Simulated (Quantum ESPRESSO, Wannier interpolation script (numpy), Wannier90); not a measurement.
# Fe3Ge: anomalous Hall and Nernst conductivities from Wannier functions, part 2 of 3

Aim: the intrinsic anomalous Hall and Nernst conductivities of Fe3Ge, and how far they are converged.

Quantum ESPRESSO and Wannier90; PBE, plane waves, spinors with spin–orbit coupling; Wannier interpolation.

So far. Step 2 (The state with spin–orbit coupling): The run ends ferromagnetic, in the typed pattern.

## Step 7: Check of the interpolation

Level of this step: PBE plane-wave DFT on spinors with spin-orbit coupling, PseudoDojo norm-conserving fully relativistic potentials; Wannier interpolation (Wannier90).

Before any sum the model is held against the path.

The input, w.win:

```
(the same file with)
geninterp = true
```

Launch:

```
$ OMP_NUM_THREADS=1 postw90.x w > geninterp.out
```

Log:

```text
[excerpt: banners, tables of k-points and intermediate centres left out]
                                    SYSTEM
                                    ------
                              Lattice Vectors (Ang)
                    a_1     0.000000   2.875585   2.875585
                    a_2     2.875585   0.000000   2.875585
                    a_3     2.875585   2.875585   0.000000
                   Unit Cell Volume:      47.55638  (Ang^3)
                        Reciprocal-Space Vectors (Ang^-1)
                    b_1    -1.092505   1.092505   1.092505
                    b_2     1.092505  -1.092505   1.092505
                    b_3     1.092505   1.092505  -1.092505
 *----------------------------------------------------------------------------*
 |   Site       Fractional Coordinate          Cartesian Coordinate (Ang)     |
 +----------------------------------------------------------------------------+
 | fe   1   0.50000   0.50000   0.50000   |    2.87559   2.87559   2.87559    |
 | fe   2   0.25000   0.25000   0.25000   |    1.43779   1.43779   1.43779    |
 | fe   3   0.75000   0.75000   0.75000   |    4.31338   4.31338   4.31338    |
 | ge   1   0.00000   0.00000   0.00000   |    0.00000   0.00000   0.00000    |
 *----------------------------------------------------------------------------*
 *-------------------------------- POSTW90 -----------------------------------*
 |  Number of Wannier Functions               :                62             |
 |  Number of electrons per state             :                 1             |
 |  Scissor shift applied to conduction bands :             0.000             |
 |  Number of valence bands                   :       not defined             |
 |  Fermi energy (eV)                         :             0.000             |
[... cut ...]
 |  Global interpolation k-points defined     :                 F             |
 *----------------------------------------------------------------------------*
 *----------------------------------------------------------------------------*
 *------------------------Generic Band Interpolation--------------------------*
 |  Compute Properties at given k-points      :                 T             |
 |  Calculate band gradients                  :                 F             |
 |  Write data into a single file             :                 T             |
 *----------------------------------------------------------------------------*
 *---------------------------------- K-MESH ----------------------------------*
 +----------------------------------------------------------------------------+
 |                    Distance to Nearest-Neighbour Shells                    |
 |                    ------------------------------------                    |
 |          Shell             Distance (Ang^-1)          Multiplicity         |
 |          -----             -----------------          ------------         |
 +----------------------------------------------------------------------------+
 | The b-vectors are chosen automatically                                     |
 | The following shells are used:                       1                     |
 +----------------------------------------------------------------------------+
 |                        Shell   # Nearest-Neighbours                        |
 |                        -----   --------------------                        |
 |                          1               8                                 |
 +----------------------------------------------------------------------------+
 | Completeness relation is fully satisfied [Eq. (B1), PRB 56, 12847 (1997)]  |
 +----------------------------------------------------------------------------+
 |                  b_k Vectors (Ang^-1) and Weights (Ang^2)                  |
 |                  ----------------------------------------                  |
 |            No.         b_k(x)      b_k(y)      b_k(z)        w_b           |
 |            ---        --------------------------------     --------        |
 +----------------------------------------------------------------------------+
 |                           b_k Directions (Ang^-1)                          |
 |                           -----------------------                          |
 |            No.           x           y           z                         |
 |            ---        --------------------------------                     |
 +----------------------------------------------------------------------------+
 Reading restart information from file w.chk :
 written on   at 21:53:11 ... done
 *---------------------------------------------------------------------------*
 |                      Generic Band Interpolation routines                  |
 *---------------------------------------------------------------------------*
 |                                All done.                                  |
 *---------------------------------------------------------------------------*
 *===========================================================================*
 *===========================================================================*
 All done: postw90 exiting
```

Wannier model against the run's bands. Electronic bands along the path, in eV, zero at the Fermi level; # counts the bands kept:

| point | #24 | #25 | #26 | #27 | #28 | #29 | #30 | #31 |
| --- | --- | --- | --- | --- | --- | --- | --- | --- |
| Γ | 0.73 | 0.76 | 0.78 | 1.54 | 1.54 | 1.60 | 1.61 | 2.08 |
| X | -0.66 | -0.65 | -0.35 | -0.33 | -0.23 | 0.27 | 0.62 | 1.00 |
| U | -0.65 | -0.57 | -0.47 | -0.19 | 0.00 | 0.09 | 0.88 | 0.91 |
| K | -0.65 | -0.58 | -0.47 | -0.19 | 0.00 | 0.09 | 0.87 | 0.92 |
| Γ | 0.73 | 0.76 | 0.78 | 1.54 | 1.54 | 1.60 | 1.61 | 2.08 |
| L | -0.68 | -0.54 | -0.26 | -0.23 | 1.10 | 1.12 | 1.28 | 1.45 |

The same for DFT:

| point | #24 | #25 | #26 | #27 | #28 | #29 | #30 | #31 |
| --- | --- | --- | --- | --- | --- | --- | --- | --- |
| Γ | 0.73 | 0.76 | 0.78 | 1.54 | 1.54 | 1.60 | 1.61 | 2.08 |
| X | -0.66 | -0.65 | -0.35 | -0.33 | -0.23 | 0.27 | 0.62 | 1.00 |
| U | -0.64 | -0.59 | -0.48 | -0.19 | 0.05 | 0.10 | 0.89 | 0.91 |
| K | -0.64 | -0.59 | -0.47 | -0.18 | 0.05 | 0.10 | 0.88 | 0.93 |
| Γ | 0.73 | 0.76 | 0.78 | 1.54 | 1.54 | 1.60 | 1.61 | 2.08 |
| L | -0.68 | -0.54 | -0.26 | -0.23 | 1.10 | 1.12 | 1.28 | 1.45 |

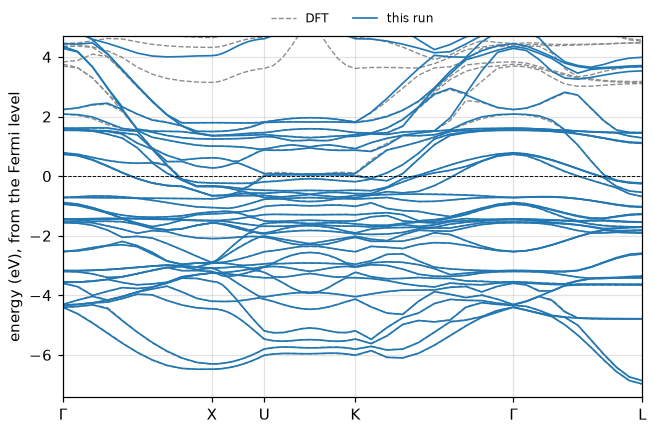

Electronic bands along the path; dashed: DFT.

Read from the output:

* miss along the path near the Fermi energy, r.m.s.: 0.0083 eV
* miss along the path near the Fermi energy, largest: 0.07 eV

## Step 8: Hall conductivity by postw90

postw90 sums the same curvature point by point at zero temperature, here on a coarse mesh as a check of size and sign.

The input, w.win:

```
(the same file with)
berry = true
berry_task = ahc
berry_kmesh = 12 12 12
fermi_energy_min = 17.7242
fermi_energy_max = 19.7242
fermi_energy_step = 0.1
```

Launch:

```
$ OMP_NUM_THREADS=1 mpirun -n 4 postw90.x w > ahc.out
```

Log:

```text
[excerpt: banners, tables of k-points and intermediate centres left out]
                                    SYSTEM
                                    ------
                              Lattice Vectors (Ang)
                    a_1     0.000000   2.875585   2.875585
                    a_2     2.875585   0.000000   2.875585
                    a_3     2.875585   2.875585   0.000000
                   Unit Cell Volume:      47.55638  (Ang^3)
                        Reciprocal-Space Vectors (Ang^-1)
                    b_1    -1.092505   1.092505   1.092505
                    b_2     1.092505  -1.092505   1.092505
                    b_3     1.092505   1.092505  -1.092505
 *----------------------------------------------------------------------------*
 |   Site       Fractional Coordinate          Cartesian Coordinate (Ang)     |
 +----------------------------------------------------------------------------+
 | fe   1   0.50000   0.50000   0.50000   |    2.87559   2.87559   2.87559    |
 | fe   2   0.25000   0.25000   0.25000   |    1.43779   1.43779   1.43779    |
 | fe   3   0.75000   0.75000   0.75000   |    4.31338   4.31338   4.31338    |
 | ge   1   0.00000   0.00000   0.00000   |    0.00000   0.00000   0.00000    |
 *----------------------------------------------------------------------------*
 *-------------------------------- POSTW90 -----------------------------------*
 |  Number of Wannier Functions               :                62             |
 |  Number of electrons per state             :                 1             |
 |  Scissor shift applied to conduction bands :             0.000             |
 |  Number of valence bands                   :       not defined             |
 |  Fermi energy     :      21 steps from   17.724 to   19.724 eV             |
[... cut ...]
 ==========     2.6426     8.4965  -399.1704
 Fermi energy (ev):   18.7242
  Points triggering refinement:   32( 1.85%)
 AHC (S/cm)       x          y          z
 ==========   379.4738  -383.3769 -4836.4710
 Fermi energy (ev):   18.8242
  Points triggering refinement:   12( 0.69%)
 AHC (S/cm)       x          y          z
 ==========    21.7848    62.8389   146.2466
 Fermi energy (ev):   18.9242
  Points triggering refinement:    0( 0.00%)
 AHC (S/cm)       x          y          z
 ==========     5.4410   -20.2282  -141.8729
 Fermi energy (ev):   19.0242
  Points triggering refinement:    0( 0.00%)
 AHC (S/cm)       x          y          z
 ==========    -0.4814    -1.3687  -243.4828
 Fermi energy (ev):   19.1242
  Points triggering refinement:    0( 0.00%)
 AHC (S/cm)       x          y          z
 ==========    -2.8221    -2.7125   -89.0336
 Fermi energy (ev):   19.2242
  Points triggering refinement:    5( 0.29%)
 AHC (S/cm)       x          y          z
 ========== -2121.3414  -166.3657  3762.4697
 Fermi energy (ev):   19.3242
  Points triggering refinement:    2( 0.12%)
 AHC (S/cm)       x          y          z
 ==========   -96.1616   -82.7075   -61.7110
 Fermi energy (ev):   19.4242
  Points triggering refinement:    2( 0.12%)
 AHC (S/cm)       x          y          z
 ==========   -95.1855     2.6981    19.2037
 Fermi energy (ev):   19.5242
  Points triggering refinement:    0( 0.00%)
 AHC (S/cm)       x          y          z
 ==========    -0.3753    -0.5779   -52.1009
 Fermi energy (ev):   19.6242
  Points triggering refinement:   11( 0.64%)
 AHC (S/cm)       x          y          z
 ==========    15.6164    24.2916  -537.5484
 Fermi energy (ev):   19.7242
  Points triggering refinement:   52( 3.01%)
 AHC (S/cm)       x          y          z
 ==========    77.2692   -63.6228   -15.5921
 *===========================================================================*
 *===========================================================================*
 All done: postw90 exiting
```

T = 0 K, mesh [12, 12, 12]. The anomalous Hall conductivity by shift of the Fermi energy, zero at the Fermi energy typed for the model:

| shift of the Fermi energy (eV) | yz (S/cm) | zx (S/cm) | xy (S/cm) |
| --- | --- | --- | --- |
| -1.000 | 28.5 | 53 | 6.2 |
| -0.900 | 18.4 | -4.9 | -162 |
| -0.800 | 58.3 | -18.2 | -174 |
| -0.700 | -542 | 221 | -6336 |
| -0.600 | 593 | 325 | 1500 |
| -0.500 | 16.7 | 1.2 | -462 |
| -0.400 | 27.1 | 20.6 | -1276 |
| -0.300 | 4.7 | -7.7 | -1096 |
| -0.200 | 9.7 | 6.8 | -526 |
| -0.100 | 2.6 | 8.5 | -399 |
| 0.000 | 380 | -383 | -4836 |
| 0.100 | 21.8 | 62.8 | 146 |
| 0.200 | 5.4 | -20.2 | -142 |
| 0.300 | -0.5 | -1.4 | -244 |
| 0.400 | -2.8 | -2.7 | -89 |
| 0.500 | -2121 | -166 | 3762 |
| 0.600 | -96.2 | -82.7 | -61.7 |
| 0.700 | -95.2 | 2.7 | 19.2 |
| 0.800 | -0.4 | -0.6 | -52.1 |
| 0.900 | 15.6 | 24.3 | -538 |
| 1.000 | 77.3 | -63.6 | -15.6 |

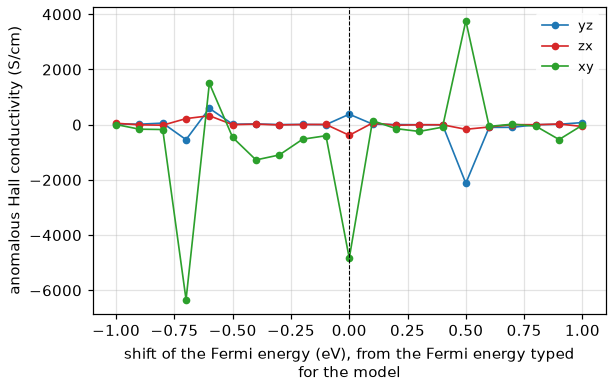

Anomalous Hall conductivity against shift of the Fermi energy.

The scan is centred on the Fermi energy typed for the model. At zero temperature and on this coarse mesh it is a rough check: at zero shift it gives (380, -383, -4836) S/cm, and the dense sum at 300 K, made further on, gives (0, 0, -393). The two lie far apart, so the check confirms nothing.

(Part 2 of 3 ends here.)

[Logs and program files are shortened in this print: banners, set-up blocks, solver, clock and traceback lines can be left out without a mark of their own.]

[Logs are printed without paths, hosts, clocks, repeated set-up lines and the standing remarks that a program may print on its own settings, such as how far it seeks lower states.]

[Hosts, paths, dates, database ids (printed as entryN), source tags and the programs' standing remarks are cut or masked in the printed files.]

[Where a cell is said to come from a database of computed structures, the database is the Materials Project.]

[Lattice constants of own cells that a recipe calls measured were typed without a cited source.]

[This study's Quantum ESPRESSO runs used version 7.5.]
